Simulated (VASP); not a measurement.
# The crystal structure of ErAs

ErAs, cubic, space group Fm3̄m (No. 225), a = 5.707 Å. This is the relaxed structure, by PBEsol+U in VASP.

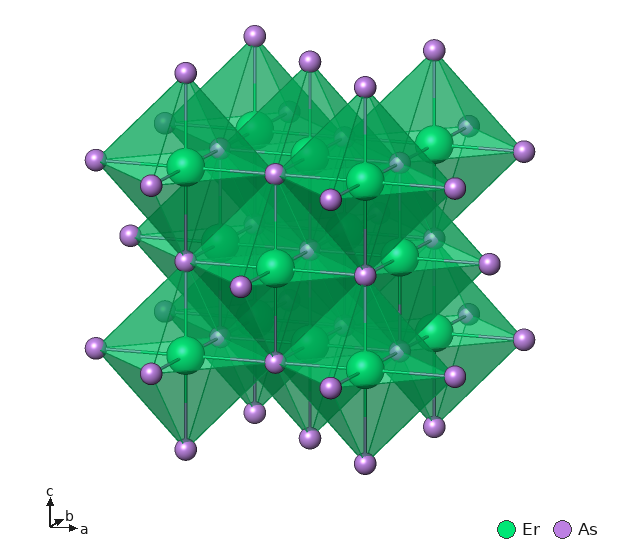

The Er atoms sit inside the shaded polyhedra. Thin lines mark the conventional cell. Atoms beyond the cell are drawn where they complete the neighbours of those inside.

Around each Er lie six As, at the corners of a regular octahedron, 2.85 Å away. The ErAs₆ octahedra share edges and corners with one another. Each As is bound to six Er. The bonds link all atoms into one three-dimensional net.

With 4 formula units in a cell of 185.9 Å³ the density is 8.65 g/cm³. The relaxed cell's volume is 1.3 % smaller than the measured one.

Measured cost: 16 min on 4 MPI ranks of AMD EPYC 9R45 (Zen 5), shared host (VASP, cell relaxation, PBEsol+U, spin-polarised, ErAs, 4 atoms, k-mesh 6×6×6, cutoff 460 eV).
